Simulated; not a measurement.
# Zr: how the functional changes the phonons

Zirconium (Zr), hexagonal, space group P6₃/mmc (No. 194). Each set was computed at the lattice constants that its functional gives at zero pressure. Both runs share their settings: phonons from force constants that density-functional perturbation theory gave on 3 × 3 × 2 wavevectors.

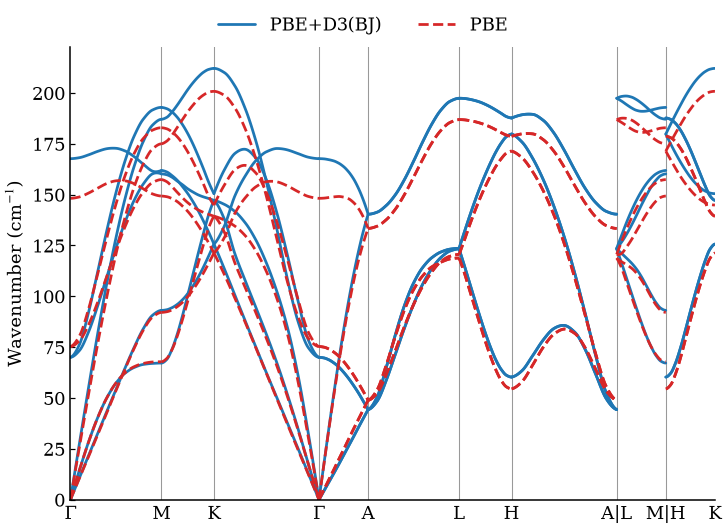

| functional | lattice constants | highest frequency on the path |
| --- | --- | --- |
| PBE+D3(BJ) | a = 3.185 Å and c = 5.110 Å | 212 cm⁻¹ |
| PBE | a = 3.233 Å and c = 5.169 Å | 201 cm⁻¹ |

PBE+D3(BJ) has the smaller cell and the higher top frequency, PBE the larger cell and the lower: 4.2 % more volume goes with a top frequency 5.3 % lower. At H the lowest branch lies at 60.3 cm⁻¹ (PBE+D3(BJ)) and 54.5 cm⁻¹ (PBE).

Wall times of the underlying runs (DFPT phonons, Zr, 2 atoms, k-mesh 18×18×10, cutoff 420 eV, q-mesh 3×3×2), on shared hosts:

| level | hardware | wall time |
| --- | --- | --- |
| PBE+D3(BJ) | 8 threads of Arm Neoverse V2 | 84 s |
| PBE | 4 threads of Arm Neoverse V1 | 3.3 min |
